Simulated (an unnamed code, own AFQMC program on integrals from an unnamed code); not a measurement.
# AlH4− (singlet): quantum Monte Carlo beside coupled cluster at distance Al1–H5 = 1.647 Å, 6-31++G**

Aim: compute AlH4− (singlet) with auxiliary-field quantum Monte Carlo on the same integrals as coupled cluster, and set the energies side by side.

Method: 6-31++G**, frozen cores; program: unnamed code, Gaussian basis, and an in-house AFQMC program on its integrals; all values are calculated.

To be run: PBE (unrestricted); r2SCAN (unrestricted); PBE0 (unrestricted); B3LYP (unrestricted); wB97M-V (unrestricted); B2PLYP (unrestricted); CCSD(T) on RHF; CCSDT(Q) on RHF; Phaseless AFQMC, CISD trial on RHF; Phaseless AFQMC, single-determinant trial on RHF; Free-projection AFQMC, CISD trial on RHF; Phaseless AFQMC, CID trial on RHF; UHF.

2 further runs of the same task are left out: 2 that didn't finish.

**1. The system**

The geometry derives from a PBE0/def2-TZVPD stationary point (not a proven minimum). One bond is set to the value named and the two fragments are kept rigid.

5 atoms, charge -1, spin multiplicity 1.

Atoms are counted from 1 here; the program's logs count them from 0.

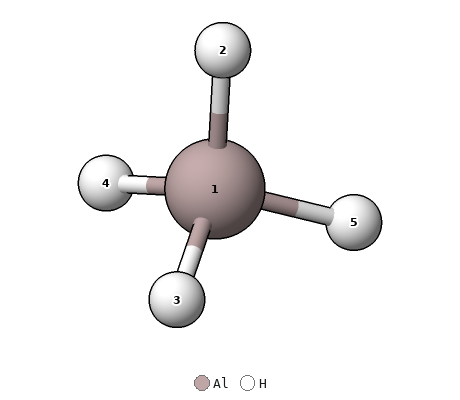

The structure; aluminium light grey, hydrogen white; atoms are numbered from 1 in the order of the file.

**2. PBE (unrestricted)**

The input, in.yaml:

```yaml
crystal:
  periodic: [false, false, false]
  atoms:
    - {symbol: Al, position_ang: [0.000000, 0.000000, 0.000000]}
    - {symbol: H, position_ang: [0.950024, 0.951316, 0.950557]}
    - {symbol: H, position_ang: [-0.953809, -0.947378, 0.950700]}
    - {symbol: H, position_ang: [-0.947451, 0.949943, -0.954490]}
    - {symbol: H, position_ang: [0.951236, -0.953882, -0.946767]}
basis:
  gaussian: {orbitals: "6-31++G**"}
total_charge: -1
magnetization: {spin_polarized: true, initial_magnetization: 0}
hamiltonian: {xc: {name: PBE}}
output: {orbitals: {seedname: orbitals}}
```

Launch:

```bash
dft run in.yaml --threads 1 --pin off --events-out ev --progress --plain --max-ram 1382MiB
```

Output:

```text
Functional definition: PBE
  name "PBE"
  cite "Perdew, Burke & Ernzerhof, Phys. Rev. Lett. 77, 3865 (1996) doi:10.1103/PhysRevLett.77.3865"
  parent pbe
  parameter kappa = 0.804
  parameter beta = 0.06672455060314922
  exchange = pbe_x(kappa = kappa, mu = beta*pi^2/3)
  correlation = pbe_c(beta = beta)
485 factors; their error is unknown
mean field evaluation 1: about -6657.0205 eV, gradient 1.0e1 eV
mean field evaluation 2: about -6657.6738 eV, gradient 5.0e0 eV
mean field evaluation 4: about -6657.9452 eV, gradient 1.3e-1 eV
mean field evaluation 8: about -6657.9072 eV, gradient 4.7e-3 eV
mean field -6657.90715631 eV, -244.6735751030 hartree, gradient 1.4e-5 eV, S^2 0.000000; 0 other end points of the search recorded, 0 dependent functions left out
reference -6657.90719957 eV, -244.6735766928 hartree; 9, 9 occupied and 38, 38 virtual orbitals, 485 factors
Total energy: -6657.90719957 eV, -244.6735766928 hartree
```

Run time: 0.9 s. Hardware: 1 thread of Arm Neoverse V2, shared host.

From the report: ⟨S²⟩ of the determinant 0.000 (pure singlet: 0.00).

**3. r2SCAN (unrestricted)**

Changes to in.yaml since step 2:

```diff
@@ -12,3 +12,2 @@
 magnetization: {spin_polarized: true, initial_magnetization: 0}
-hamiltonian: {xc: {name: PBE}}
-output: {orbitals: {seedname: orbitals}}
+hamiltonian: {xc: {name: r2SCAN}}
```

Same command.

Output:

```text
Functional definition: r2SCAN
  name "r2SCAN"
  cite "Furness, Kaplan, Ning, Perdew & Sun, J. Phys. Chem. Lett. 11, 8208 (2020) doi:10.1021/acs.jpclett.0c02405"
  cite "Furness, Kaplan, Ning, Perdew & Sun, J. Phys. Chem. Lett. 11, 9248 (2020) doi:10.1021/acs.jpclett.0c03077"
  parent r2scan
  parameter k0 = 0.174
  parameter k1 = 0.065
  parameter a1 = 4.9479
  exchange = r2scan_x(k0 = k0, k1 = k1, a1 = a1)
  correlation = r2scan_c
485 factors; their error is unknown
mean field evaluation 1: about -6660.7535 eV, gradient 8.0e0 eV
mean field evaluation 2: about -6661.2151 eV, gradient 2.7e0 eV
mean field evaluation 4: about -6661.2765 eV, gradient 4.5e-2 eV
mean field evaluation 8: about -6661.2378 eV, gradient 4.7e-4 eV
mean field -6661.23784672 eV, -244.7959757177 hartree, gradient 1.8e-5 eV, S^2 0.000000; 0 other end points of the search recorded, 0 dependent functions left out
reference -6661.23788343 eV, -244.7959770667 hartree; 9, 9 occupied and 38, 38 virtual orbitals, 485 factors
Total energy: -6661.23788343 eV, -244.7959770667 hartree
```

Wall time 1.8 s (1 thread of Arm Neoverse V2, shared host).

From the report: ⟨S²⟩ of the determinant 0.000 (pure singlet: 0.00).

**4. PBE0 (unrestricted)**

Changes to in.yaml since step 3:

```diff
@@ -12,2 +12,3 @@
 magnetization: {spin_polarized: true, initial_magnetization: 0}
-hamiltonian: {xc: {name: r2SCAN}}
+hamiltonian: {xc: {name: PBE0}}
+output: {orbitals: {seedname: orbitals}}
```

The command is unchanged.

Output:

```text
Functional definition: PBE0
  name "PBE0"
  cite "Adamo & Barone, J. Chem. Phys. 110, 6158 (1999) doi:10.1063/1.478522"
  cite "Perdew, Burke & Ernzerhof, Phys. Rev. Lett. 77, 3865 (1996) doi:10.1103/PhysRevLett.77.3865"
  parent pbe
  parameter a = 0.25
  parameter kappa = 0.804
  parameter beta = 0.06672455060314922
  exchange = (1 - a)*pbe_x(kappa = kappa, mu = beta*pi^2/3) + a*exact_x
  correlation = pbe_c(beta = beta)
512 factors; their error is unknown
mean field evaluation 1: about -6658.4111 eV, gradient 6.2e0 eV
mean field evaluation 2: about -6658.6891 eV, gradient 1.4e0 eV
mean field evaluation 4: about -6658.7541 eV, gradient 1.7e-1 eV
mean field evaluation 8: about -6658.7543 eV, gradient 1.4e-4 eV
mean field -6658.75426851 eV, -244.7047059019 hartree, gradient 1.4e-5 eV, S^2 0.000000; 0 other end points of the search recorded, 0 dependent functions left out
reference -6658.75430206 eV, -244.7047071348 hartree; 9, 9 occupied and 38, 38 virtual orbitals, 512 factors
Total energy: -6658.75430206 eV, -244.7047071348 hartree
```

It took 0.78 s on 1 thread of Arm Neoverse V2, shared host.

From the report: ⟨S²⟩ of the determinant 0.000 (pure singlet: 0.00).

**5. B3LYP (unrestricted)**

Changes to in.yaml since step 4:

```diff
@@ -12,3 +12,2 @@
 magnetization: {spin_polarized: true, initial_magnetization: 0}
-hamiltonian: {xc: {name: PBE0}}
-output: {orbitals: {seedname: orbitals}}
+hamiltonian: {xc: {name: B3LYP}}
```

Launched as before.

Output:

```text
Functional definition: B3LYP
  name "B3LYP"
  cite "Stephens, Devlin, Chabalowski & Frisch, J. Phys. Chem. 98, 11623 (1994) doi:10.1021/j100096a001"
  cite "Becke, Phys. Rev. A 38, 3098 (1988) doi:10.1103/PhysRevA.38.3098"
  cite "Lee, Yang & Parr, Phys. Rev. B 37, 785 (1988) doi:10.1103/PhysRevB.37.785"
  cite "Vosko, Wilk & Nusair, Can. J. Phys. 58, 1200 (1980) doi:10.1139/p80-159"
  parameter a0 = 0.2
  parameter ax = 0.72
  parameter ac = 0.81
  exchange = (1 - a0 - ax)*slater_x + ax*b88_x + a0*exact_x
  correlation = (1 - ac)*vwn_rpa_c + ac*lyp_c
492 factors; their error is unknown
mean field evaluation 1: about -6662.5367 eV, gradient 7.9e0 eV
mean field evaluation 2: about -6662.9681 eV, gradient 2.3e0 eV
mean field evaluation 4: about -6663.0135 eV, gradient 7.5e-2 eV
mean field evaluation 8: about -6663.0460 eV, gradient 1.4e-4 eV
mean field -6663.04600626 eV, -244.8624243551 hartree, gradient 1.1e-5 eV, S^2 0.000000; 0 other end points of the search recorded, 0 dependent functions left out
reference -6663.04622761 eV, -244.8624324899 hartree; 9, 9 occupied and 38, 38 virtual orbitals, 492 factors
Total energy: -6663.04622761 eV, -244.8624324899 hartree
```

Run time: 0.87 s. Hardware: 1 thread of Arm Neoverse V2, shared host.

From the report: ⟨S²⟩ of the determinant 0.000 (pure singlet: 0.00).

**6. wB97M-V (unrestricted)**

Changes to in.yaml since step 5:

```diff
@@ -12,2 +12,3 @@
 magnetization: {spin_polarized: true, initial_magnetization: 0}
-hamiltonian: {xc: {name: B3LYP}}
+hamiltonian: {xc: {name: wB97M-V}}
+output: {orbitals: {seedname: orbitals}}
```

Launched as before.

Output (excerpt; [...] marks lines left out):

```text
Functional definition: wB97M-V
  name "wB97M-V"
  cite "Mardirossian & Head-Gordon, J. Chem. Phys. 144, 214110 (2016) doi:10.1063/1.4952647"
  cite "Becke, J. Chem. Phys. 107, 8554 (1997) doi:10.1063/1.475007"
  cite "Vydrov & Van Voorhis, J. Chem. Phys. 133, 244103 (2010) doi:10.1063/1.3521275"
  # Of w^i u^j: cxij and so on, Table III.
[...]
  gx(w, u) = 1 - cx + cx01*u + cx10*w
  gss(w, u) = css00 + css04*u^4 + css10*w + css20*w^2 + css43*w^4*u^3
  gos(w, u) = cos00 + cos10*w + (cos20 + cos21*u)*w^2 + (cos60 + cos61*u)*w^6
[...]
      + integral(e_c_pw_mod_opposite_spin*gos(b97_w_opposite, b97_u_opposite)) + vv10(b, c)
485 factors; their error is unknown
132 factors; integrals over basis functions are off by at most 1.4e-5 eV
[...]
mean field -6661.13259040 eV, -244.7921076193 hartree, gradient 3.1e-5 eV, S^2 0.000000; 0 other end points of the search recorded, 0 dependent functions left out
reference -6661.13264208 eV, -244.7921095187 hartree; 9, 9 occupied and 38, 38 virtual orbitals, 485 factors
Total energy: -6661.13264208 eV, -244.7921095187 hartree
```

Run time: 3.5 s. Hardware: 1 thread of Arm Neoverse V2, shared host.

From the report: ⟨S²⟩ of the determinant 0.000 (pure singlet: 0.00).

**7. B2PLYP (unrestricted)**

Changes to in.yaml since step 6:

```diff
@@ -12,3 +12,3 @@
 magnetization: {spin_polarized: true, initial_magnetization: 0}
-hamiltonian: {xc: {name: wB97M-V}}
-output: {orbitals: {seedname: orbitals}}
+hamiltonian: {xc: {name: B2PLYP}}
+correlation: {electrons: outside_noble_gas}
```

Same command.

Output (excerpt; [...] marks lines left out):

```text
Functional definition: B2PLYP
  name "B2PLYP"
  cite "Grimme, J. Chem. Phys. 124, 034108 (2006) doi:10.1063/1.2148954"
  cite "Becke, Phys. Rev. A 38, 3098 (1988) doi:10.1103/PhysRevA.38.3098"
  cite "Lee, Yang & Parr, Phys. Rev. B 37, 785 (1988) doi:10.1103/PhysRevB.37.785"
[...]
409 factors; integrals over basis functions are off by at most 7.8e-4 eV
[...]
mean field -6657.52031026 eV, -244.6593587727 hartree, gradient 1.9e-6 eV, S^2 0.000000; 0 other end points of the search recorded, 0 dependent functions left out
5 core orbitals not correlated: weight in the atoms' cores, before any rotation towards them, 1.000 or more for the frozen orbitals, at most 0.000 for the correlated occupied ones
reference -6657.52044983 eV, -244.6593639017 hartree; 4, 4 occupied and 38, 38 virtual orbitals, 409 factors
second order -3.21918036 eV of doubles, -0.00000000 eV of singles
Total energy: -6658.38962852 eV, -244.6913056297 hartree
```

It took 0.93 s on 1 thread of Arm Neoverse V2, shared host.

From the report: ⟨S²⟩ of the determinant 0.000 (pure singlet: 0.00).

**8. CCSD(T) on RHF**

Changes to in.yaml since step 7:

```diff
@@ -11,4 +11,3 @@
 total_charge: -1
-magnetization: {spin_polarized: true, initial_magnetization: 0}
-hamiltonian: {xc: {name: B2PLYP}}
-correlation: {electrons: outside_noble_gas}
+magnetization: {spin_polarized: false}
+correlation: {method: ccsd_t, electrons: outside_noble_gas, hamiltonian_folder: ham}
```

Same command.

Output (excerpt; [...] marks lines left out):

```text
Functional definition: HF
  name "HF"
  cite "Fock, Z. Phys. 61, 126 (1930) doi:10.1007/BF01340294"
  parent pbe
[...]
409 factors; integrals over basis functions are off by at most 7.8e-4 eV
[...]
mean field -6645.66638203 eV, -244.2237349450 hartree, gradient 5.9e-7 eV, S^2 0.000000; 0 other end points of the search recorded, 0 dependent functions left out
5 core orbitals not correlated: weight in the atoms' cores, before any rotation towards them, 1.000 or more for the frozen orbitals, at most 0.000 for the correlated occupied ones
reference -6645.66638203 eV, -244.2237349450 hartree; 4, 4 occupied and 38, 38 virtual orbitals, 409 factors
second order -2.59988434 eV of doubles, -0.00000000 eV of singles
cycle   1  -3.09788859 eV  change   -5.0e-1 eV  update   5.3e-2
[...]
cycle   9  -3.29722099 eV  change    1.4e-6 eV  update   1.7e-6
perturbative correction -0.04489550 eV, -0.0016498791 hartree
Total energy: -6649.00849851 eV, -244.3465554606 hartree
```

Wall time 0.33 s (1 thread of Arm Neoverse V2, shared host).

From the report: correlation -3.3421 eV; T1 0.011; largest double amplitude 0.03.

This run also writes the integrals to the folder ham.

**9. CCSDT(Q) on RHF**

Changes to in.yaml since step 8:

```diff
@@ -12,2 +12,2 @@
 magnetization: {spin_polarized: false}
-correlation: {method: ccsd_t, electrons: outside_noble_gas, hamiltonian_folder: ham}
+correlation: {method: ccsdt_q, electrons: outside_noble_gas}
```

Launched as before.

Output (excerpt; [...] marks lines left out):

```text
Functional definition: HF
  name "HF"
  cite "Fock, Z. Phys. 61, 126 (1930) doi:10.1007/BF01340294"
  parent pbe
[...]
812 factors; integrals over basis functions are off by at most 1.2e-7 eV
[...]
mean field -6645.66638705 eV, -244.2237351295 hartree, gradient 7.3e-7 eV, S^2 0.000000; 0 other end points of the search recorded, 0 dependent functions left out
5 core orbitals not correlated: weight in the atoms' cores, before any rotation towards them, 1.000 or more for the frozen orbitals, at most 0.000 for the correlated occupied ones
reference -6645.66638705 eV, -244.2237351295 hartree; 4, 4 occupied and 38, 38 virtual orbitals, 812 factors
second order -2.59996175 eV of doubles, -0.00000000 eV of singles
cycle   1  -3.09793186 eV  change   -5.0e-1 eV  update   5.6e-2
[...]
cycle  11  -3.35533652 eV  change    4.5e-7 eV  update   7.1e-7
perturbative correction -0.00076666 eV, -0.0000281743 hartree
Total energy: -6649.02249023 eV, -244.3470696466 hartree
```

It took 4.3 s on 1 thread of Arm Neoverse V2, shared host.

From the report: correlation -3.3561 eV; T1 0.011; largest double amplitude 0.03.

(Continued in part 2 of 2.)
